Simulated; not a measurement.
# V_F in MgF₂ by PBEsol and r²SCAN

An F vacancy (V_F) in MgF₂ (P4₂/mnm), in a supercell of 72 atoms, run with PBEsol and with r²SCAN, both on PBEsol geometries, the first with 2 × 2 × 2 k-points, the second with 1 × 1 × 1 k-points. Chemical potentials are those of the pure elements in each functional. For F this is the F-rich limit, where the defect costs the most; other conditions shift all charge states alike. Each panel has its own valence edge at zero. The table lists the levels that lie inside the gap in both.

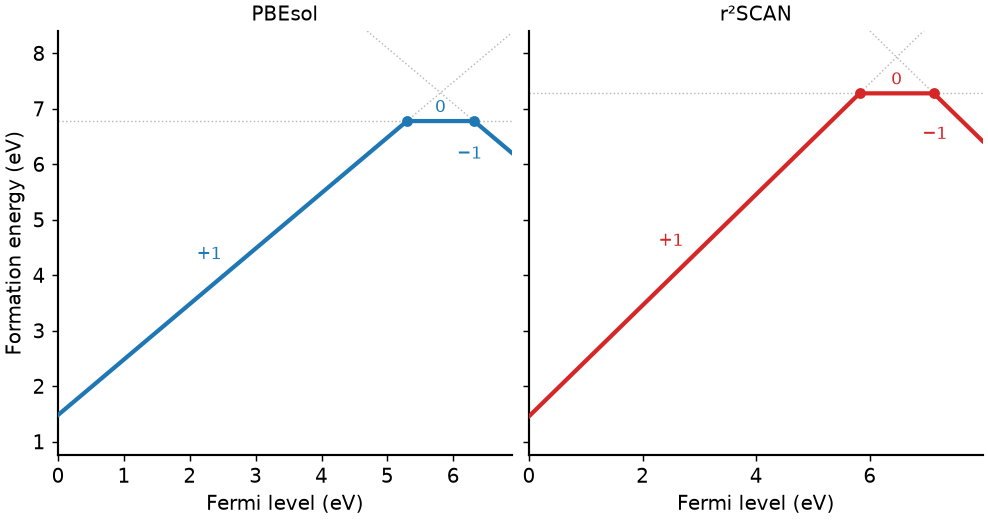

```
level above the valence edge (eV)  PBEsol  r²SCAN
                          ε(+1/0)    5.30    5.82
                          ε(0/−1)    6.32    7.12
                              gap    6.89    7.98
```

The gap opens from 6.89 eV in PBEsol to 7.98 eV in r²SCAN. Through the gap the lowest state goes +1 → 0 → −1 in both. Of the levels inside both gaps, counted from each one's valence edge, ε(0/−1) moves the most, up by 0.81 eV. Under these conditions the neutral defect costs 6.78 eV in PBEsol and 7.28 eV in r²SCAN. The k-points differ too, so differences of a tenth of an eV needn't come from the functional. Charge states from +1 to −1 were run. Dotted lines continue the other charge states.

Unless a measurement is named, the values are calculated.

Wall times in the study that this comes from, which may hold more runs than are used here, all on 4 threads of Arm Neoverse V1, shared host:

| run | level | formula | atoms | charge | k-mesh | cutoff | runs | wall time |
| --- | --- | --- | --- | --- | --- | --- | --- | --- |
| relaxation of atoms | PBEsol | Mg24F47 | 71 | -1 to +1 | 1×1×1 | 420 eV | 2 | 88 to 99 s each |
| relaxation of atoms | PBEsol, spin-polarised | Mg24F47 | 71 | 0 | 1×1×1 | 420 eV | 1 | 2.1 min |
| relaxation of atoms | PBEsol | MgF2 | 18 | 0 | 2×2×1 | 420 eV | 1 | 2.6 s |
| SCF and bands | PBEsol | MgF2 | 6 | 0 | 6×6×9 | 420 eV | 2 | 3.6 to 3.7 s each |
| SCF, from a saved state | PBEsol | Mg24F47 | 71 | -1 to +1 | 2×2×2 | 420 eV | 2 | 91 s to 1.9 min each |
| SCF, from a saved state | PBEsol, spin-polarised | Mg24F47 | 71 | 0 | 2×2×2 | 420 eV | 2 | 4 to 4.1 min each |
| SCF and fields at the nuclei, from a saved state | PBEsol, spin-polarised | Mg24F47 | 71 | 0 | 2×2×2 | 420 eV | 1 | 3.7 min |
| SCF | PBEsol | MgF2 | 18 | 0 | 4×4×2 | 420 eV | 1 | 1.9 s |
| place-levels (post-processing) | PBEsol | Mg24F47 | 71 | 0 | – | – | 1 | 0.39 s |
| SCF | r2SCAN | Mg24F47 | 71 | -1 to +1 | 1×1×1 | 500 eV | 2 | 43 to 44 s each |
| SCF | r2SCAN, spin-polarised | Mg24F47 | 71 | 0 | 1×1×1 | 500 eV | 1 | 2.1 min |
| SCF and bands | r2SCAN | MgF2 | 6 | 0 | 2×2×3 | 500 eV | 1 | 7.1 s |
| place-levels (post-processing) | r2SCAN | Mg24F47 | 71 | 0 | – | – | 1 | 0.21 s |

Each time is that of one step. Some steps read the files of earlier runs, which need not all be listed here.
